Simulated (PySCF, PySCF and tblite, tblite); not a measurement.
# C5H10O: conformers and averaged spectra, part 2 of 2

PySCF and tblite. Atoms count from 0. The steps go on from the part before.

## (8) Excited states, conformer 2: PBE0/def2-SVPD in chloroform

What the job is given:

```
{"job": {"xc": "PBE0", "basis": "def2-SVPD", "nstates": 6, "ntriplets": 0, "solvent": "chloroform", "kind": "uv"}, "charge": 0, "multiplicity": 1}
C      1.762664    -0.625421     0.074281
C      0.713863    -0.369773    -0.976681
O      0.949720    -0.467664    -2.154989
C     -0.663644     0.044323    -0.480053
C     -1.142058    -0.761639     0.724594
C     -0.630169     1.542911    -0.159754
H      2.744988    -0.661503    -0.389423
H      1.563502    -1.586459     0.544701
H      1.742527     0.142206     0.842473
H     -1.356514    -0.109827    -1.314309
H     -2.167571    -0.487369     0.962726
H     -1.117001    -1.827700     0.509861
H     -0.528790    -0.565179     1.600272
H     -1.628890     1.888409     0.097243
H      0.029132     1.745772     0.681439
H     -0.279359     2.107858    -1.020238
```

Log:

```text
coarse grid: 12720 points
cycle   1  E = -271.1158798714  dE =  5.436e-01  |g| = 7.532e-01  |ddm| = 5.537e+00
cycle   2  E = -270.8538724685  dE =  2.620e-01  |g| = 1.394e+00  |ddm| = 2.759e+00
cycle   3  E = -271.2294191819  dE = -3.755e-01  |g| = 1.624e-01  |ddm| = 2.009e+00
cycle   4  E = -271.2355471268  dE = -6.128e-03  |g| = 4.048e-02  |ddm| = 2.663e-01
cycle   5  E = -271.2359290725  dE = -3.819e-04  |g| = 7.236e-03  |ddm| = 7.631e-02
cycle   6  E = -271.2359401926  dE = -1.112e-05  |g| = 2.591e-03  |ddm| = 1.668e-02
cycle   7  E = -271.2359416808  dE = -1.488e-06  |g| = 5.607e-04  |ddm| = 4.913e-03
final grid: 120968 points
cycle   8  E = -271.2826101330  dE = -5.656e-05  |g| = 1.215e-02  |ddm| = 1.815e-01
cycle   9  E = -271.2825505477  dE =  5.959e-05  |g| = 2.120e-02  |ddm| = 4.221e-02
cycle  10  E = -271.2826416147  dE = -9.107e-05  |g| = 2.471e-03  |ddm| = 2.565e-02
cycle  11  E = -271.2826428952  dE = -1.281e-06  |g| = 2.285e-04  |ddm| = 3.173e-03
cycle  12  E = -271.2826429074  dE = -1.212e-08  |g| = 8.189e-05  |ddm| = 8.461e-04
cycle  13  E = -271.2826429089  dE = -1.559e-09  |g| = 2.437e-05  |ddm| = 2.485e-04
cycle  14  E = -271.2826429091  dE = -1.464e-10  |g| = 3.265e-06  |ddm| = 5.462e-05
converged SCF energy = -271.2826429091

Static polarisability (au): isotropic 78.161, principal 70.651 79.162 84.669

Singlet excitations
state   eV       nm        f      main configurations
  1   4.5008    275.5   0.00047   H->L 0.99
  2   6.8925    179.9   0.02551   H->L+1 0.95
  3   7.5602    164.0   0.00298   H-1->L 0.82, H-2->L 0.14
  4   7.7548    159.9   0.07918   H->L+2 0.91
  5   7.8045    158.9   0.00774   H->L+4 0.55, H->L+3 0.29, H-2->L 0.10
  6   7.8601    157.7   0.00589   H->L+3 0.65, H->L+4 0.33
```

It took 31 s on 1 thread of Arm Neoverse V1, shared host.

In short: HOMO -7.21 eV, LUMO -0.42 eV; dipole 3.87 D; S1 4.50 eV.

## (9) Boltzmann average: properties at PBE0/pcSseg-1 in chloroform

What the job is given:

```
{"job": {"study": "conf", "smiles": "CC(=O)C(C)C", "search": {"seed": 4388, "n_embed": 60, "ff_keep": 14, "window": 3.0, "nmax": 5, "temps": [200, 250, 298.15, 350, 400], "t_ref": 298.15, "order": 0.002}, "level": {"nmr": {"xc": "PBE0", "basis": "pcSseg-1", "solvent": "chloroform"}, "sp": {"xc": "TPSS", "basis": "def2-TZVP", "solvent": "chloroform"}, "uv": {"xc": "PBE0", "basis": "def2-SVPD", "nstates": 6, "ntriplets": 0, "solvent": "chloroform"}}, "kind": "conf"}, "charge": 0, "multiplicity": 1}
C      2.146344    -0.058642    -0.162052
C      0.857033     0.380885     0.485149
O      0.820597     0.928788     1.556478
C     -0.398459     0.054637    -0.313204
C     -0.922976    -1.294630     0.191862
C     -1.451664     1.143094    -0.125369
H      2.349982     0.593606    -1.009978
H      2.058571    -1.076568    -0.533357
H      2.969320     0.012011     0.544126
H     -0.140529    -0.036825    -1.372769
H     -1.148450    -1.229571     1.253863
H     -1.832075    -1.563999    -0.340973
H     -0.187906    -2.082542     0.041386
H     -1.098983     2.087952    -0.532807
H     -2.376318     0.869379    -0.627777
H     -1.652086     1.281369     0.934009
```

Log:

```text
conformer  sym    E(xTB)   E(DFT)   G(298.15 K)  weight  dipole/D
    1     C1      0.000    0.000    0.000   0.7609    3.440
    2     C1      0.166    0.305    0.686   0.2391    3.566

mean shielding (ppm) by class
class atoms           200 K      250 K   298.15 K      350 K      400 K
  0 C  0            155.472    155.709    155.881    156.024    156.133
  1 C  1            -36.694    -36.706    -36.715    -36.722    -36.728
  2 O  2           -282.883   -283.895   -284.629   -285.241   -285.708
  3 C  3             142.05    141.888    141.771    141.673    141.598
  4 C  4,5          166.393    166.364    166.343    166.325    166.311
  5 H  6,7,8         29.413     29.417     29.421     29.423     29.426
  6 H  9             29.056     29.072     29.084     29.094     29.101
  7 H  10,11,12      30.594     30.589     30.586     30.583     30.581
```

The search (ETKDG and KDG, MMFF94s, GFN2-xTB) embedded 60 structures, kept 2 distinct ones after the force field and 2 after xTB; 2 were carried on (window 3.0 kcal/mol at the search's own energies). Energies: TPSS/def2-TZVP in chloroform with D3(BJ).

Conformer by conformer (298 K):

```csv
no.,group,mirror pair,ΔE xTB,ΔE DFT,ΔG,weight (%),μ (D),O2–C1–C3–C4 (°),"A, B, C (GHz)"
1,C1,yes,0.00,0.00,0.00,76.1,3.44,-86,"4.79, 2.80, 2.33"
2,C1,yes,0.17,0.30,0.69,23.9,3.57,138,"4.59, 2.78, 2.41"
```

Energies in kcal/mol. ΔG holds xTB vibrations and rotation, symmetry numbers and mirror pairs.

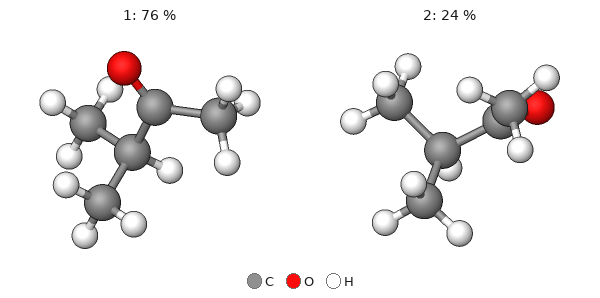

Conformers, most populated first.

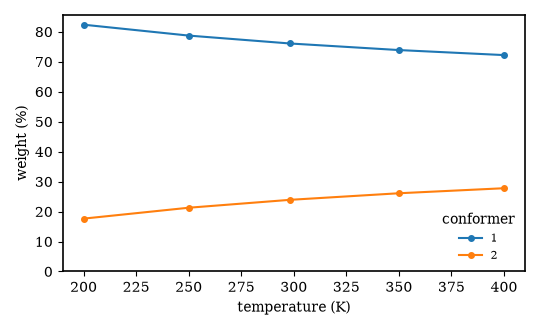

Weights against temperature.

Other ways of weighting, at the same temperature:

```csv
scheme,1,2,mean μ (D)
DFT free energy,76,24,3.47
"DFT energy, symmetry counted",63,37,3.49
DFT energy alone,63,37,3.49
"xTB energy, symmetry counted",57,43,3.49
xTB free energy,72,28,3.48
lowest conformer only,100,0,3.44
equal weights,50,50,3.50
conformers found from three starts alone,100,0,3.44
```

Shifts against references run at the same level ($^{13}$C TMS 187.6, $^{1}$H TMS 31.70, $^{17}$O H2O 342.2 ppm of shielding), by class of atoms, at 298 K:

```csv
atoms,environment,no. 1,no. 2,average,measured
C1,ketone carbonyl carbon,224.2,224.6,224.3,–
C3,sp3 CH α to a carbonyl,44.8,49.2,45.8,41.6
C0,methyl carbon α to a carbonyl,33.3,26.8,31.7,–
"C4, C5",methyl carbon,21.1,21.9,21.2,18.2
H9,hydrogen on an sp3 CH α to a carbonyl,2.72,2.27,2.61,2.58
"H6, H7, H8",hydrogen on a methyl carbon α to a carbonyl,2.31,2.18,2.28,–
"H10, H11, H12 and 3 more",hydrogen on a methyl carbon,1.08,1.20,1.11,1.11
O2,ketone oxygen,620.2,648.0,626.9,–
```

Measured: solution, not stated per compound (mostly CDCl3 or CCl4); Pretsch, Buehlmann, Badertscher, Structure Determination of Organic Compounds, 4th ed. (2009).

Effective distances for nuclear Overhauser effects, ⟨r⁻⁶⟩^(−1/6) over all pairs of two classes (Å): H9···H10 2.61; H6···H9 2.85; H6···H10 3.50.

Lowest and brightest singlet by conformer (PBE0/def2-SVPD in chloroform): no. 1 4.55 and 7.89 eV; no. 2 4.50 and 7.75 eV.

## (10) Shieldings, conformer 1: B3LPY/pcSseg-1

What the job is given:

```
{"job": {"xc": "B3LPY", "basis": "pcSseg-1", "kind": "nmr", "pop": false}, "charge": 0, "multiplicity": 1}
C      2.146344    -0.058642    -0.162052
C      0.857033     0.380885     0.485149
O      0.820597     0.928788     1.556478
C     -0.398459     0.054637    -0.313204
C     -0.922976    -1.294630     0.191862
C     -1.451664     1.143094    -0.125369
H      2.349982     0.593606    -1.009978
H      2.058571    -1.076568    -0.533357
H      2.969320     0.012011     0.544126
H     -0.140529    -0.036825    -1.372769
H     -1.148450    -1.229571     1.253863
H     -1.832075    -1.563999    -0.340973
H     -0.187906    -2.082542     0.041386
H     -1.098983     2.087952    -0.532807
H     -2.376318     0.869379    -0.627777
H     -1.652086     1.281369     0.934009
```

Log:

```text
KeyError: "LibXCFunctional: name 'B3LPY' not found."
```

Hardware: 1 thread of Arm Neoverse V1, shared host.

Diagnosis: No functional is called B3LPY: the name is misspelt. Cure: type the name correctly.

## (11) Shieldings, conformer 2: B3LPY/pcSseg-1

What the job is given:

```
{"job": {"xc": "B3LPY", "basis": "pcSseg-1", "kind": "nmr", "pop": false}, "charge": 0, "multiplicity": 1}
C      1.762664    -0.625421     0.074281
C      0.713863    -0.369773    -0.976681
O      0.949720    -0.467664    -2.154989
C     -0.663644     0.044323    -0.480053
C     -1.142058    -0.761639     0.724594
C     -0.630169     1.542911    -0.159754
H      2.744988    -0.661503    -0.389423
H      1.563502    -1.586459     0.544701
H      1.742527     0.142206     0.842473
H     -1.356514    -0.109827    -1.314309
H     -2.167571    -0.487369     0.962726
H     -1.117001    -1.827700     0.509861
H     -0.528790    -0.565179     1.600272
H     -1.628890     1.888409     0.097243
H      0.029132     1.745772     0.681439
H     -0.279359     2.107858    -1.020238
```

Log:

```text
KeyError: "LibXCFunctional: name 'B3LPY' not found."
```

Hardware: 1 thread of Arm Neoverse V1, shared host.

Diagnosis: No functional is called B3LPY: the name is misspelt. Cure: type the name correctly.

## (12) Averages: properties at B3LPY/pcSseg-1 (faulty)

What the job is given:

```
{"job": {"study": "conf", "smiles": "CC(=O)C(C)C", "search": {"seed": 4388, "n_embed": 60, "ff_keep": 14, "window": 3.0, "nmax": 5, "temps": [200, 250, 298.15, 350, 400], "t_ref": 298.15, "order": 0.002}, "level": {"nmr": {"xc": "B3LPY", "basis": "pcSseg-1"}, "sp": {"xc": "TPSS", "basis": "def2-TZVP"}, "change": "functional unknown or not served for shieldings", "top": 3}, "kind": "conf"}, "charge": 0, "multiplicity": 1}
C      2.146344    -0.058642    -0.162052
C      0.857033     0.380885     0.485149
O      0.820597     0.928788     1.556478
C     -0.398459     0.054637    -0.313204
C     -0.922976    -1.294630     0.191862
C     -1.451664     1.143094    -0.125369
H      2.349982     0.593606    -1.009978
H      2.058571    -1.076568    -0.533357
H      2.969320     0.012011     0.544126
H     -0.140529    -0.036825    -1.372769
H     -1.148450    -1.229571     1.253863
H     -1.832075    -1.563999    -0.340973
H     -0.187906    -2.082542     0.041386
H     -1.098983     2.087952    -0.532807
H     -2.376318     0.869379    -0.627777
H     -1.652086     1.281369     0.934009
```

Log:

```text
no average
```

No conformer has a converged result at this level, so there is no average. The input was wrong on purpose: functional unknown or not served for shieldings.

## (13) What came out

What follows sums up all 2 parts.

| quantity | value |
| --- | --- |
| conformers | 2; the first in weight is no. 1 (C1), 76 % at 298 K |
| root-mean-square dipole | 3.47 D |
| averaged $^{13}$C shifts (PBE0/pcSseg-1 in chloroform) | 224.3, 45.8, 31.7, 21.2 ppm |
| averaged $^{1}$H shifts (PBE0/pcSseg-1 in chloroform) | 2.61, 2.28, 1.11 ppm |
| stages that failed or stayed incomplete | 3 |

At 298 K conformer 1 holds 76 % of the ensemble (82 % at 200 K, 72 % at 400 K). Among conformers over 5 %, C0 differs by 6.5 ppm, while the average moves by 0.7 ppm from 200 to 400 K. Against 2 measured $^{13}$C shifts the average misses by 3.6 ppm, the leading conformer alone by 3.0 ppm. Against 2 measured $^{1}$H shifts the average misses by 0.02 ppm, the leading conformer alone by 0.08 ppm. Vibration is missing from the shifts, so part of that gap is not the functional's.
